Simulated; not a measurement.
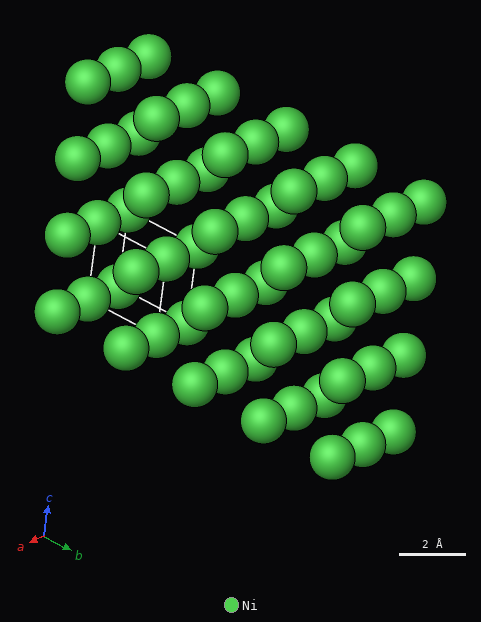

Fig. 1: The structure as given in the input (spheres-only view of the cell of the calculation, repeated 2 × 4 × 3, seen slightly off an axis). An atom can appear more than once, as a periodic image.

# Geometry relaxation of Ni (part 1 of 2)

The run: geometry relaxation of Ni (Im-3m, 1 atom in the cell). Method and program: DFT PBE, scalar-relativistic, plane waves, PAW, PAW set soft_1, spin-polarised.

The structure derives from a Materials Project entry. Figures and captions count atoms from 1; the log counts them from 0 in places.

Input:
```yaml
crystal:
  lattice:
    - [-1.38371547, 1.38371547, 1.38371547]
    - [1.38371547, -1.38371547, 1.38371547]
    - [1.38371547, 1.38371547, -1.38371547]
  atoms:
    - { symbol: Ni, position: [0.0, 0.0, 0.0], spin: 0.59 }
basis:
  ecutwfc: 520.0
kpoints:
  mp_grid: { grid: [22, 22, 22] }
hamiltonian:
  xc: pbe
  pseudopotentials: { kind: paw, paw: { folder: soft_1 } }
scf:
  occupations: { method: gaussian, width: 0.1 }
output:
  forces: true
  stress: true
  eigenvalues: true
  populations: true
  write_density: true
  write_potential: true
  elf: true
  volumetric_format: npy
magnetization:
  spin_polarized: true
relax:
  adjacent_minimum: "off"
  f_tol: 0.005
  max_steps: 80
  cell: { stress_tol: 0.05 }
```

Machine: 2 threads of Arm Neoverse V1, 24 GiB of memory available, shared host.

Launched with:
```bash
dft run input.yaml --threads 2 --pin off --max-ram 4096MiB --backend cpu --events-out ev --progress --plain --runs-dir out
```

What the program printed:
```
Engine: dft, aarch64-unknown-linux-gnu
Pseudopotentials: kind: paw
Pseudopotential: Ni, paw, valence charge 18, recommended cutoff 420 eV (normal), [file]
Functional definition: PBE
  parameter kappa = 0.804
  parameter beta = 0.06672455060314922
  exchange = pbe_x(kappa = kappa, mu = beta*pi^2/3)
  correlation = pbe_c(beta = beta)
Crystal: 1 atoms, lattice volume = 10.597 Å³
Basis set: ecut = 520 eV, 321 PW (Γ), exchange–correlation on 36×36×36 points (8 copies of the dense FFT grid, shifted against one another)
Bands: 14, of which v1, the nominal top of the filled ones, is band 9 counted from 1 (8 counted from 0)
Symmetry: 48 space group operations
Space group: Im-3m (ITA 229), of the structure as read, at distance tolerance 2.2e-5 Å
Magnetic group: BNS 229.140 (UNI 1642), of the structure as read, at distance tolerance 2.2e-5 Å
k-points: 328 of 10648
Non-local potential: Ni, projectors of the file, l = 0: 3, l = 1: 2, l = 2: 3, l = 3: 1
PAW form: soft (Blöchl's): semilocal exchange-correlation on the pseudo side does not see the compensation charge
PAW one-centre angular grid: Ni, 590 points (default); XC on 64 Gauss nodes
Initial density: superposition of atomic densities (chi_scale 0.1, normalization cell)
Starting moments: Σ|m| = 0.59 μB on 1 of 1 site
Initial wavefunctions: pseudopotential atomic-orbital guess
Functional: x = pbe(κ = 0.804, μ = 0.2195149727645171), c = pbe(β = 0.06672455060314922)
SCF iter   1: F=—  HF=-5838.854780 eV  |F-HF|=—  |Δ(HF+E_count)|=         —  Δρ=6.72e-2 (↑3.49e-2 ↓6.72e-2)  dr2=6.28e-1  dr2_m=2.56e-2  M=0.592 μB ∫|m|=0.618 μB  β_m=0.30  ethr=3.10e-3  ⟨swp⟩=4.3  Hψ=42152  notcnv=0
Mixer restart at iter 1: flushing history
preconditioner: auto → none  [metal: Δε(μ)=0.001 eV  Ē_g=16.367 eV  σ=0.100 eV  W_gap=0.01  n_scr=0 (ndim 8)  ℏωp=36.1 eV  f_vac=0.000  D(μ)=2.47/eV (n_scr^D=54)]
SCF iter   2: F=—  HF=-5838.790959 eV  |F-HF|=—  |Δ(HF+E_count)|=   6.38e-2  Δρ=4.10e-2 (↑4.10e-2 ↓1.62e-2)  dr2=1.52e-1  dr2_m=1.89e-2  M=0.590 μB ∫|m|=0.626 μB  β_m=0.26  ethr=3.10e-3  ⟨swp⟩=2.8  Hψ=18611  notcnv=0  defer=416
SCF iter   3: F=—  HF=-5839.010060 eV  |F-HF|=—  |Δ(HF+E_count)|=         —  Δρ=2.66e-2 (↑2.66e-2 ↓1.30e-2)  dr2=1.22e-2  dr2_m=3.50e-2  M=0.632 μB ∫|m|=0.673 μB  β_m=0.26  ethr=8.43e-4  ⟨swp⟩=2.9  Hψ=15887  notcnv=0  defer=416
Mixer restart at iter 3: flushing history
SCF iter   4: F=—  HF=-5839.219951 eV  |F-HF|=—  |Δ(HF+E_count)|=   2.10e-1  Δρ=1.67e-2 (↑1.67e-2 ↓6.99e-3)  dr2=9.33e-3  dr2_m=1.11e-2  M=0.606 μB ∫|m|=0.651 μB  β_m=0.47  ethr=6.79e-5  ⟨swp⟩=2.5  Hψ=17649  notcnv=0  defer=420
SCF iter   5: F=—  HF=-5839.549849 eV  |F-HF|=—  |Δ(HF+E_count)|=   3.30e-1  Δρ=8.36e-3 (↑5.15e-3 ↓8.36e-3)  dr2=1.17e-2  dr2_m=6.90e-4  M=0.561 μB ∫|m|=0.617 μB  β_m=0.73  ethr=5.18e-5  ⟨swp⟩=2.4  Hψ=19057  notcnv=0  defer=410
SCF iter   6: F=—  HF=-5839.603166 eV  |F-HF|=—  |Δ(HF+E_count)|=   5.33e-2  Δρ=4.13e-3 (↑2.54e-3 ↓4.13e-3)  dr2=9.90e-4  dr2_m=8.36e-4  M=0.549 μB ∫|m|=0.609 μB  β_m=0.87  ethr=5.18e-5  ⟨swp⟩=2.6  Hψ=19898  notcnv=0  defer=386
SCF iter   7: F=—  HF=-5839.623869 eV  |F-HF|=—  |Δ(HF+E_count)|=   2.07e-2  Δρ=2.61e-3 (↑1.50e-3 ↓2.61e-3)  dr2=7.91e-5  dr2_m=4.08e-4  M=0.534 μB ∫|m|=0.596 μB  β_m=0.66  ethr=5.50e-6  ⟨swp⟩=2.2  Hψ=14934  notcnv=0  defer=419
SCF iter   8: F=—  HF=-5839.623630 eV  |F-HF|=—  |Δ(HF+E_count)|=   2.39e-4  Δρ=2.00e-3 (↑6.50e-4 ↓2.00e-3)  dr2=1.37e-4  dr2_m=1.64e-4  M=0.535 μB ∫|m|=0.596 μB  β_m=0.83  ethr=4.40e-7  ⟨swp⟩=1.7  Hψ=11113  notcnv=0  defer=414
SCF iter   9: F=—  HF=-5839.623821 eV  |F-HF|=—  |Δ(HF+E_count)|=   1.91e-4  Δρ=2.40e-4 (↑8.80e-5 ↓2.40e-4)  dr2=6.86e-6  dr2_m=6.30e-7  M=0.533 μB ∫|m|=0.594 μB  β_m=0.91  ethr=4.40e-7  ⟨swp⟩=2.5  Hψ=13965  notcnv=0  defer=421
SCF iter  10: F=—  HF=-5839.623825 eV  |F-HF|=—  |Δ(HF+E_count)|=   4.19e-6  Δρ=9.37e-5 (↑1.69e-5 ↓9.37e-5)  dr2=7.11e-7  dr2_m=1.66e-7  M=0.532 μB ∫|m|=0.593 μB  β_m=0.96  ethr=3.81e-8  ⟨swp⟩=2.2  Hψ=12123  notcnv=0  defer=421
SCF iter  11: F=—  HF=-5839.623825 eV  |F-HF|=—  |Δ(HF+E_count)|=   1.65e-7  Δρ=1.32e-5 (↑2.44e-6 ↓1.32e-5)  dr2=8.16e-9  dr2_m=5.50e-9  M=0.532 μB ∫|m|=0.593 μB  β_m=0.98  ethr=3.95e-9  ⟨swp⟩=2.2  Hψ=12766  notcnv=0  defer=421
SCF iter  12: F=-5839.623825 eV  HF=-5839.623825 eV  |F-HF|=9.09e-10  |Δ(HF+E_count)|=  4.35e-10  Δρ=2.83e-6 (↑1.63e-6 ↓2.83e-6)  dr2=1.19e-9  dr2_m=3.97e-11  M=0.532 μB ∫|m|=0.593 μB  ethr=4.53e-11  ⟨swp⟩=7.9  Hψ=53398  notcnv=0
SCF 1 converged in 12 iterations: F = -5839.623825 eV  dr2 = 1.19e-9
  greatest PAW one-centre occupation: 1.001 electrons in one spin orbital (limit 2), on the Ni atom at site 0 (counted from 0), in its partial waves of l = 1
relax step   1: F+E_penalty+E_count = -5839.62382517 eV  Δ(F+E_penalty+E_count) = +0.000e0 eV  max|allowed force component| = 0.000e0 eV/Å  Δτ_max = 0.0000 Å  P = +7.417 GPa  Ω = 10.597 Å³  (12 SCF iters, dr2 threshold 1.00e-7 eV, accepted)
Crystal: 1 atoms, lattice volume = 10.777 Å³
Initial density: handed on by an earlier stage of this run
Starting moments: Σ|m| = 0.59 μB on 1 of 1 site; this step starts from the density that it was given
Initial wavefunctions: those handed on with the density
iter 1 solved again at ethr=1.16e-5 eV; its pass at ethr=3.10e-3 eV (dr2=2.08e-3 eV) is discarded
SCF iter   1: F=—  HF=-5839.630347 eV  |F-HF|=—  |Δ(HF+E_count)|=         —  Δρ=3.83e-3 (↑3.83e-3 ↓1.81e-3)  dr2=2.01e-3  dr2_m=1.17e-4  M=0.539 μB ∫|m|=0.602 μB  β_m=0.65  ethr=1.16e-5  ⟨swp⟩=1.7  Hψ=58137  notcnv=0
preconditioner: auto → none  [metal: Δε(μ)=0.006 eV  Ē_g=16.985 eV  σ=0.100 eV  W_gap=0.03  n_scr=0 (ndim 8)  ℏωp=35.8 eV  f_vac=0.000  D(μ)=1.37/eV (n_scr^D=18)]
SCF iter   2: F=—  HF=-5839.631030 eV  |F-HF|=—  |Δ(HF+E_count)|=   6.83e-4  Δρ=4.79e-3 (↑4.45e-3 ↓4.79e-3)  dr2=4.55e-3  dr2_m=3.75e-6  M=0.538 μB ∫|m|=0.601 μB  β_m=0.27  ethr=1.11e-5  ⟨swp⟩=2.0  Hψ=18273  notcnv=0  recentre
SCF iter   3: F=—  HF=-5839.629645 eV  |F-HF|=—  |Δ(HF+E_count)|=   1.38e-3  Δρ=6.69e-4 (↑6.69e-4 ↓5.71e-4)  dr2=1.12e-5  dr2_m=3.39e-5  M=0.539 μB ∫|m|=0.602 μB  β_m=0.55  ethr=1.11e-5  ⟨swp⟩=2.4  Hψ=15842  notcnv=0
SCF iter   4: F=—  HF=-5839.629857 eV  |F-HF|=—  |Δ(HF+E_count)|=   2.12e-4  Δρ=7.81e-4 (↑2.19e-4 ↓7.81e-4)  dr2=6.17e-5  dr2_m=8.84e-6  M=0.540 μB ∫|m|=0.604 μB  β_m=0.55  ethr=6.21e-8  ⟨swp⟩=2.1  Hψ=15911  notcnv=0
SCF iter   5: F=—  HF=-5839.629907 eV  |F-HF|=—  |Δ(HF+E_count)|=   4.94e-5  Δρ=5.00e-4 (↑8.29e-5 ↓5.00e-4)  dr2=1.99e-5  dr2_m=5.35e-6  M=0.541 μB ∫|m|=0.604 μB  β_m=0.78  ethr=6.21e-8  ⟨swp⟩=2.1  Hψ=12839  notcnv=0
SCF iter   6: F=—  HF=-5839.629957 eV  |F-HF|=—  |Δ(HF+E_count)|=   5.07e-5  Δρ=8.88e-5 (↑8.88e-5 ↓7.87e-5)  dr2=1.45e-6  dr2_m=5.69e-9  M=0.542 μB ∫|m|=0.606 μB  β_m=0.89  ethr=6.21e-8  ⟨swp⟩=2.0  Hψ=15180  notcnv=0
SCF iter   7: F=—  HF=-5839.629957 eV  |F-HF|=—  |Δ(HF+E_count)|=   2.10e-7  Δρ=2.38e-5 (↑2.38e-5 ↓4.99e-6)  dr2=4.17e-8  dr2_m=9.56e-9  M=0.542 μB ∫|m|=0.606 μB  β_m=0.94  ethr=8.06e-9  ⟨swp⟩=2.4  Hψ=13274  notcnv=0
SCF iter   8: F=-5839.629957 eV  HF=-5839.629957 eV  |F-HF|=3.37e-8  |Δ(HF+E_count)|=   1.66e-9  Δρ=1.47e-5 (↑1.15e-5 ↓1.47e-5)  dr2=4.32e-8  dr2_m=3.30e-10  M=0.542 μB ∫|m|=0.606 μB  ethr=2.32e-10  ⟨swp⟩=5.9  Hψ=50808  notcnv=0
SCF 2 converged in 8 iterations: F = -5839.629957 eV  dr2 = 4.32e-8
relax step   2: F+E_penalty+E_count = -5839.62995745 eV  Δ(F+E_penalty+E_count) = -6.132e-3 eV  max|allowed force component| = 0.000e0 eV/Å  Δτ_max = 0.0000 Å  P = +3.739 GPa  Ω = 10.777 Å³  energy of the carried Pulay correction = -1.019e-4 eV  (8 SCF iters, dr2 threshold 1.00e-7 eV, accepted)
Crystal: 1 atoms, lattice volume = 10.967 Å³
iter 1 solved again at ethr=1.17e-5 eV; its pass at ethr=3.10e-3 eV (dr2=2.11e-3 eV) is discarded
SCF iter   1: F=—  HF=-5839.632590 eV  |F-HF|=—  |Δ(HF+E_count)|=         —  Δρ=3.70e-3 (↑3.70e-3 ↓1.93e-3)  dr2=2.04e-3  dr2_m=9.20e-5  M=0.548 μB ∫|m|=0.614 μB  β_m=0.65  ethr=1.17e-5  ⟨swp⟩=1.6  Hψ=58975  notcnv=0
preconditioner: auto → none  [metal: Δε(μ)=0.009 eV  Ē_g=16.774 eV  σ=0.100 eV  W_gap=0.05  n_scr=0 (ndim 8)  ℏωp=35.5 eV  f_vac=0.000  D(μ)=1.40/eV (n_scr^D=18)]
SCF iter   2: F=—  HF=-5839.633268 eV  |F-HF|=—  |Δ(HF+E_count)|=   6.78e-4  Δρ=4.77e-3 (↑4.44e-3 ↓4.77e-3)  dr2=4.60e-3  dr2_m=3.83e-6  M=0.548 μB ∫|m|=0.614 μB  β_m=0.27  ethr=1.14e-5  ⟨swp⟩=2.0  Hψ=18278  notcnv=0  recentre
SCF iter   3: F=—  HF=-5839.631865 eV  |F-HF|=—  |Δ(HF+E_count)|=   1.40e-3  Δρ=5.98e-4 (↑5.98e-4 ↓5.14e-4)  dr2=1.12e-5  dr2_m=2.69e-5  M=0.548 μB ∫|m|=0.614 μB  β_m=0.55  ethr=1.14e-5  ⟨swp⟩=2.5  Hψ=15880  notcnv=0
SCF iter   4: F=—  HF=-5839.632060 eV  |F-HF|=—  |Δ(HF+E_count)|=   1.95e-4  Δρ=7.67e-4 (↑1.90e-4 ↓7.67e-4)  dr2=5.76e-5  dr2_m=9.63e-6  M=0.550 μB ∫|m|=0.616 μB  β_m=0.55  ethr=6.24e-8  ⟨swp⟩=2.0  Hψ=16015  notcnv=0
SCF iter   5: F=—  HF=-5839.632111 eV  |F-HF|=—  |Δ(HF+E_count)|=   5.11e-5  Δρ=4.77e-4 (↑8.24e-5 ↓4.77e-4)  dr2=1.90e-5  dr2_m=4.83e-6  M=0.550 μB ∫|m|=0.616 μB  β_m=0.78  ethr=6.24e-8  ⟨swp⟩=2.1  Hψ=12705  notcnv=0
SCF iter   6: F=—  HF=-5839.632159 eV  |F-HF|=—  |Δ(HF+E_count)|=   4.86e-5  Δρ=6.63e-5 (↑6.63e-5 ↓2.04e-5)  dr2=1.07e-7  dr2_m=1.62e-7  M=0.552 μB ∫|m|=0.618 μB  β_m=0.89  ethr=6.24e-8  ⟨swp⟩=2.0  Hψ=15149  notcnv=0
SCF iter   7: F=—  HF=-5839.632160 eV  |F-HF|=—  |Δ(HF+E_count)|=   1.93e-7  Δρ=2.28e-5 (↑2.28e-5 ↓1.04e-5)  dr2=6.01e-8  dr2_m=4.37e-9  M=0.552 μB ∫|m|=0.618 μB  β_m=0.94  ethr=5.93e-10  ⟨swp⟩=2.2  Hψ=13872  notcnv=0
SCF iter   8: F=-5839.632160 eV  HF=-5839.632160 eV  |F-HF|=6.87e-8  |Δ(HF+E_count)|=   2.92e-8  Δρ=2.14e-5 (↑1.48e-5 ↓2.14e-5)  dr2=8.48e-8  dr2_m=1.30e-9  M=0.552 μB ∫|m|=0.618 μB  ethr=3.34e-10  ⟨swp⟩=6.0  Hψ=49663  notcnv=0
SCF 3 converged in 8 iterations: F = -5839.632160 eV  dr2 = 8.48e-8
relax step   3: F+E_penalty+E_count = -5839.63215957 eV  Δ(F+E_penalty+E_count) = -2.202e-3 eV  max|allowed force component| = 0.000e0 eV/Å  Δτ_max = 0.0000 Å  P = +0.230 GPa  Ω = 10.967 Å³  energy of the carried Pulay correction = -2.073e-4 eV  (8 SCF iters, dr2 threshold 1.00e-7 eV, accepted)
Crystal: 1 atoms, lattice volume = 10.980 Å³
iter 1 solved again at ethr=5.12e-8 eV; its pass at ethr=3.10e-3 eV (dr2=9.22e-6 eV) is discarded
SCF iter   1: F=—  HF=-5839.632164 eV  |F-HF|=—  |Δ(HF+E_count)|=         —  Δρ=2.45e-4 (↑2.45e-4 ↓1.33e-4)  dr2=9.22e-6  dr2_m=3.68e-7  M=0.552 μB ∫|m|=0.619 μB  β_m=0.65  ethr=5.12e-8  ⟨swp⟩=2.0  Hψ=56370  notcnv=0
preconditioner: auto → none  [metal: Δε(μ)=0.006 eV  Ē_g=16.745 eV  σ=0.100 eV  W_gap=0.03  n_scr=0 (ndim 8)  ℏωp=35.4 eV  f_vac=0.000  D(μ)=1.42/eV (n_scr^D=18)]
SCF iter   2: F=—  HF=-5839.632167 eV  |F-HF|=—  |Δ(HF+E_count)|=   2.90e-6  Δρ=3.12e-4 (↑2.95e-4 ↓3.12e-4)  dr2=2.00e-5  dr2_m=1.07e-8  M=0.552 μB ∫|m|=0.619 μB  β_m=0.30  ethr=5.12e-8  ⟨swp⟩=2.0  Hψ=15141  notcnv=0
SCF iter   3: F=—  HF=-5839.632161 eV  |F-HF|=—  |Δ(HF+E_count)|=   6.18e-6  Δρ=3.48e-5 (↑3.13e-5 ↓3.48e-5)  dr2=2.67e-8  dr2_m=9.39e-8  M=0.552 μB ∫|m|=0.619 μB  β_m=0.55  ethr=5.12e-8  ⟨swp⟩=2.4  Hψ=13961  notcnv=0
SCF iter   4: F=—  HF=-5839.632161 eV  |F-HF|=—  |Δ(HF+E_count)|=   6.42e-7  Δρ=4.47e-5 (↑1.01e-5 ↓4.47e-5)  dr2=1.85e-7  dr2_m=3.50e-8  M=0.552 μB ∫|m|=0.619 μB  β_m=0.55  ethr=1.48e-10  ⟨swp⟩=2.0  Hψ=15237  notcnv=0
SCF iter   5: F=—  HF=-5839.632162 eV  |F-HF|=—  |Δ(HF+E_count)|=   2.07e-7  Δρ=2.60e-5 (↑4.24e-6 ↓2.60e-5)  dr2=5.49e-8  dr2_m=1.52e-8  M=0.552 μB ∫|m|=0.619 μB  β_m=0.78  ethr=1.48e-10  ⟨swp⟩=2.4  Hψ=15311  notcnv=0
SCF iter   6: F=-5839.632162 eV  HF=-5839.632162 eV  |F-HF|=2.37e-9  |Δ(HF+E_count)|=   1.49e-7  Δρ=5.62e-6 (↑1.01e-6 ↓5.62e-6)  dr2=2.85e-9  dr2_m=7.31e-10  M=0.553 μB ∫|m|=0.619 μB  ethr=1.48e-10  ⟨swp⟩=5.4  Hψ=50443  notcnv=0
SCF 4 converged in 6 iterations: F = -5839.632162 eV  dr2 = 2.85e-9
```
